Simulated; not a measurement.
# Single-point calculation, with input and output: HCl

System: HCl.
Method: RKS BLYP-D4/def2-TZVPP.

The geometry comes from this level: PBE0-D4/def2-TZVP.

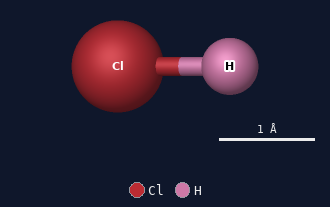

Figure 1. The structure as given in the input (ball-and-stick view, seen at a tilt).

Input
```yaml
crystal:
  periodic: [false, false, false]
  atoms:
    - {symbol: Cl, position_ang: [2.363814, -2.435319, -0.808933]}
    - {symbol: H, position_ang: [1.120805, -2.563549, -0.537601]}
basis:
  gaussian: {orbitals: def2-TZVPP}
hamiltonian: {xc: {name: BLYP}, dispersion: d4}
```

Run on 4 CPU threads, shared host.

Launched with:
```bash
dft run in.yaml --threads 4 --pin off --events-out ev --progress --plain --max-ram 46080MiB --backend cpu
```

The program's output
```
Functional definition: BLYP
  name "BLYP"
  cite "Becke, Phys. Rev. A 38, 3098 (1988) doi:10.1103/PhysRevA.38.3098"
  cite "Lee, Yang & Parr, Phys. Rev. B 37, 785 (1988) doi:10.1103/PhysRevB.37.785"
  parameter beta = 0.0042
  parameter a = 0.04918
  parameter b = 0.132
  parameter c = 0.2533
  parameter d = 0.349
  exchange = b88_x(beta = beta)
  correlation = lyp_c(a = a, b = b, c = c, d = d)
353 factors; their error is unknown
mean field evaluation 1: about -12539.0181 eV, gradient 1.3e1 eV
mean field evaluation 2: about -12538.9570 eV, gradient 1.5e1 eV
mean field evaluation 4: about -12539.3969 eV, gradient 4.9e-1 eV
mean field evaluation 8: about -12539.3886 eV, gradient 4.0e-4 eV
mean field -12539.38856192 eV, -460.8140301477 hartree, gradient 4.5e-5 eV, S^2 0.000000; 0 other end points of the search recorded, 0 dependent functions left out
reference -12539.38876624 eV, -460.8140376562 hartree; 9, 9 occupied and 47, 47 virtual orbitals, 353 factors
Total energy: -12539.40225505 eV, -460.8145333611 hartree
```

Summary

- outcome: converged
- total energy: −12539.4023 eV
- mean-field energy: −12539.3888 eV
- dispersion energy: −0.0135 eV
- SCF solution under orbital rotations: stable
- peak memory: 1.1 GiB

Run time: the BLYP-D4/def2-TZVPP run behind this (2 atoms in its input) needed 0.15 s of wall time on 4 threads of AMD EPYC 7R13. The machine was shared, and the program was a development build.
